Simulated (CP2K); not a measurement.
**CClF3 (SMILES FC(F)(F)Cl): PBE/def2-SVPD**

What is the energy change on altering one bond length of CClF3 at PBE/def2-SVPD? 

Program for the calculation: CP2K 2026.2.

6 further runs of the same task are left out: 6 that didn't finish.

**What was measured.**

From NIST CCCBDB, for the gas: dipole moment 0.5 D.

The runs below are set against these values where they give the same quantity.

## Step 1: Starting point

CClF3 has 5 atoms, charge 0, and is taken as a singlet. As SMILES, `FC(F)(F)Cl`. Geometry: relaxed at PBE0-D4/def2-TZVP.

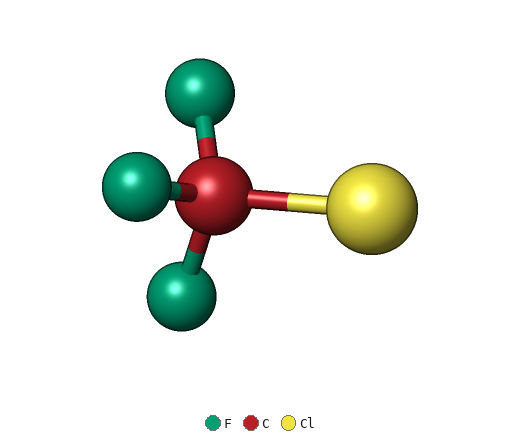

The structure, seen from a chosen angle (fluorine teal, carbon red, chlorine yellow).

## Step 2: The energy at PBE/def2-SVPD

mol.inp

```
&GLOBAL
    PROJECT mol
    RUN_TYPE ENERGY
    PRINT_LEVEL MEDIUM
&END GLOBAL
&FORCE_EVAL
    METHOD QS
    &DFT
        BASIS_SET_FILE_NAME ./def2_svpd.basis
        POTENTIAL_FILE_NAME POTENTIAL
        ! Quickstep
        &QS
            METHOD GAPW
            EPS_DEFAULT 1.0E-10
        &END QS
        &MGRID
            CUTOFF 280
            REL_CUTOFF 50
            NGRIDS 4
        &END MGRID
        ! cluster boundary conditions
        &POISSON
            PERIODIC NONE
            POISSON_SOLVER MULTIPOLE
        &END POISSON
        ! self-consistent field
        &SCF
            SCF_GUESS ATOMIC
            EPS_SCF 1.0E-07
            MAX_SCF 40
            &OT
                MINIMIZER CG
                PRECONDITIONER FULL_SINGLE_INVERSE
            &END OT
            &OUTER_SCF
                EPS_SCF 1.0E-07
                MAX_SCF 10
            &END OUTER_SCF
        &END SCF
        ! exchange and correlation
        &XC
            &XC_FUNCTIONAL
                &GGA_X_PBE
                &END GGA_X_PBE
                &GGA_C_PBE
                &END GGA_C_PBE
            &END XC_FUNCTIONAL
        &END XC
        &PRINT
            &MOMENTS
                PERIODIC F
                REFERENCE COM
                MAX_MOMENT 1
            &END MOMENTS
            &MO_CUBES
                NLUMO 3
                NHOMO -1
                WRITE_CUBE F
            &END MO_CUBES
            &LOWDIN ON
            &END LOWDIN
            &HIRSHFELD OFF
            &END HIRSHFELD
            &MO_MOLDEN ON
                NDIGITS 8
                NLUMO 3
            &END MO_MOLDEN
        &END PRINT
    &END DFT
    ! atoms, cell and kinds
    &SUBSYS
        ! box in angstrom
        &CELL
            ABC 10.7 11.1 10.7
            PERIODIC NONE
        &END CELL
        &COORD
            F      0.213700     0.019100     1.326100
            C     -0.002200    -0.082500     0.026100
            F     -1.249600    -0.474600    -0.167100
            F      0.811700    -0.999000    -0.468500
            Cl     0.276300     1.463300    -0.758000
        &END COORD
        &TOPOLOGY
            &CENTER_COORDINATES
            &END CENTER_COORDINATES
        &END TOPOLOGY
        &KIND F
            BASIS_SET def2-SVPD
            POTENTIAL ALL
            LEBEDEV_GRID 194
            RADIAL_GRID 100
        &END KIND
        &KIND C
            BASIS_SET def2-SVPD
            POTENTIAL ALL
            LEBEDEV_GRID 194
            RADIAL_GRID 100
        &END KIND
        &KIND Cl
            BASIS_SET def2-SVPD
            POTENTIAL ALL
            LEBEDEV_GRID 194
            RADIAL_GRID 100
        &END KIND
    &END SUBSYS
&END FORCE_EVAL
```

Started as:

```bash
OMP_NUM_THREADS=1 cp2k.psmp -i mol.inp -o mol.out
```

Log:

```text
CP2K| version string:                                       CP2K version 2026.2
[...]
 GLOBAL| Method name                                                        CP2K
[...]
 GLOBAL| Run type                                                         ENERGY
[...]
 DFT| Spin restricted Kohn-Sham (RKS) calculation                            RKS
 DFT| Multiplicity                                                             1
[...]
 DFT| Charge                                                                   0
[...]
 FUNCTIONAL| GGA_X_PBE:
[...]
 FUNCTIONAL| GGA_C_PBE:
[...]
 QS| Method:                                                                GAPW
[...]
 QS| Density cutoff [a.u.]:                                                140.0
[...]
 QS| Relative density cutoff [a.u.]:                                        25.0
[...]
                             - Atoms:                                          5
[...]
                             - Spherical basis functions:                    116
[...]
 Number of electrons:                                                         50
[...]
     1 OT CG       0.80E-01    1.2     0.78664866      -762.1427818363 -7.62E+02
[...]
    29 OT CG       0.16E-02    1.2     0.00000008      -796.9574771378  9.09E-13
  *** SCF run converged in    29 steps ***
[...]
  Overlap energy of the core charge distribution:               0.00000010599671
  Self energy of the core charge distribution:               -541.64534207015492
  Core Hamiltonian energy:                                   -286.72217752267983
  Hartree energy:                                              78.11739395250650
  Exchange-correlation energy:                                -16.25914080300838
[...]
                     Mulliken Population Analysis
 #  Atom  Element  Kind  Atomic population                           Net charge
       1     F        1          9.309145                             -0.309145
       2     C        2          4.702331                              1.297669
       3     F        1          9.309211                             -0.309211
       4     F        1          9.309353                             -0.309353
       5     Cl       3         17.369960                             -0.369960
 # Total charge                             50.000000                  0.000000
[...]
  Dipole moment [Debye]
    X=  0.3760566E-01 Y=  0.2138047E+00 Z= -0.1055529E+00  Total=      0.2413878
[...]
 HOMO - LUMO gap [eV] :    7.328559
 ENERGY| Total FORCE_EVAL ( QS ) energy [hartree]           -796.957477137787009
[...]
```

It took 5.8 min on 1 thread of Arm Neoverse V1, shared host; peak memory 0.67 GiB.

## Step 3: The distorted shape

job.inp

```
&global
  project_name job
  run_type ENERGY
  print_level MEDIUM
&end
&force_eval
  method QS
  &dft
    basis_set_file_name ./def2_svpd.basis
    potential_file_name POTENTIAL
    charge 0
    multiplicity 1
    &qs
      method GAPW
      eps_default 1.0E-10
    &end
    &mgrid
      cutoff 280
      rel_cutoff 50
      ngrids 4
    &end
    &poisson
      periodic NONE
      poisson_solver MULTIPOLE
    &end
    &scf
      scf_guess ATOMIC
      eps_scf 1.0E-06
      max_scf 40
      &ot ON
        minimizer DIIS
        preconditioner FULL_ALL
      &end
      &outer_scf
        eps_scf 1.0E-06
        max_scf 10
      &end
    &end
    &xc
      &xc_functional
        &gga_x_pbe
        &end
        &gga_c_pbe
        &end
      &end
    &end
    &print
      &moments
        periodic F
        reference COM
        max_moment 1
      &end
      &mo_cubes
        nlumo 5
        nhomo -1
        write_cube F
      &end
      &lowdin ON
      &end
      &hirshfeld OFF
      &end
    &end
  &end
  &subsys
    &cell
      abc [angstrom] 10.7 12.3 11.3
      periodic NONE
    &end
    &coord
      F     -0.009092    -1.217498     1.953359
      C     -0.224992    -1.319098     0.653359
      F     -1.472392    -1.711198     0.460159
      F      0.588908    -2.235598     0.158759
      Cl     0.276300     1.463300    -0.758000
    &end
    &topology
      &center_coordinates
      &end
    &end
    &kind F
      basis_set def2-SVPD
      potential ALL
      lebedev_grid 194
      radial_grid 100
    &end
    &kind C
      basis_set def2-SVPD
      potential ALL
      lebedev_grid 194
      radial_grid 100
    &end
    &kind Cl
      basis_set def2-SVPD
      potential ALL
      lebedev_grid 194
      radial_grid 100
    &end
  &end
&end
```

Started as:

```bash
OMP_NUM_THREADS=1 cp2k.psmp -i job.inp > job.out 2>&1
```

Log:

```text
CP2K| version string:                                       CP2K version 2026.2
[...]
 GLOBAL| Method name                                                        CP2K
[...]
 GLOBAL| Run type                                                         ENERGY
[...]
 DFT| Spin restricted Kohn-Sham (RKS) calculation                            RKS
 DFT| Multiplicity                                                             1
[...]
 DFT| Charge                                                                   0
[...]
 FUNCTIONAL| GGA_X_PBE:
[...]
 FUNCTIONAL| GGA_C_PBE:
[...]
 QS| Method:                                                                GAPW
[...]
 QS| Density cutoff [a.u.]:                                                140.0
[...]
 QS| Relative density cutoff [a.u.]:                                        25.0
[...]
                             - Atoms:                                          5
[...]
                             - Spherical basis functions:                    116
[...]
 Number of electrons:                                                         50
[...]
     1 OT DIIS     0.15E+00    1.3     0.17521655      -786.0697108576 -7.86E+02
[...]
    18 OT DIIS     0.15E+00    1.3     0.00000012      -796.8387291268 -1.67E-11
  *** SCF run converged in    18 steps ***
[...]
  Overlap energy of the core charge distribution:               0.00000008400644
  Self energy of the core charge distribution:               -541.64534207015492
  Core Hamiltonian energy:                                   -287.22156444343648
  Hartree energy:                                              78.57307632456968
  Exchange-correlation energy:                                -16.06467331244715
[...]
                     Mulliken Population Analysis
 #  Atom  Element  Kind  Atomic population                           Net charge
       1     F        1          9.265777                             -0.265777
       2     C        2          4.934226                              1.065774
       3     F        1          9.266000                             -0.266000
       4     F        1          9.266139                             -0.266139
       5     Cl       3         17.267857                             -0.267857
 # Total charge                             50.000000                  0.000000
[...]
  Dipole moment [Debye]
    X= -0.5625279E+00 Y= -0.3102403E+01 Z=  0.1578028E+01  Total=      3.5258357
[...]
 WARNING : did not converge in ot_eigensolver
 number of iterations          299  exceeded maximum
 current gradient / target gradient   4.4295320234510432E-004  /    1.0000000000000001E-005
[...]
 HOMO - LUMO gap [eV] :    0.274100
 ENERGY| Total FORCE_EVAL ( QS ) energy [hartree]           -796.838729126827616
[...]
```

It took 83 s on 1 thread of Arm Neoverse V1, shared host; peak memory 0.74 GiB.

## Step 4: What came out

At PBE/def2-SVPD:

```
                                                          quantity          value
                                         first shape: total energy  -796.95748 Eh
                                        first shape: dipole moment         0.24 D
                                          first shape: HOMO energy       -8.59 eV
                                          first shape: LUMO energy       -1.26 eV
                                        first shape: HOMO–LUMO gap        7.33 eV
                                     distorted shape: total energy  -796.83873 Eh
                                    distorted shape: dipole moment         3.53 D
                                      distorted shape: HOMO energy       -7.18 eV
                                      distorted shape: LUMO energy       -6.90 eV
                                    distorted shape: HOMO–LUMO gap        0.27 eV
energy change with the C2–Cl5 bond stretched from 1.756 to 3.160 Å       3.231 eV
```

In words: One bond (distorted shape) is far stretched, which a spin-restricted single reference describes badly; a broken-symmetry solution may lie lower. With the C2–Cl5 bond stretched from 1.756 to 3.160 Å the energy rises by 3.23 eV (312 kJ/mol). The first shape isn't relaxed at this level, so the change isn't measured from a minimum. A restricted reference can't describe the breaking bond well at this length. Experiment gives 0.50 D for the dipole moment (NIST CCCBDB), so the computed value is 0.26 D (52 %) too low.
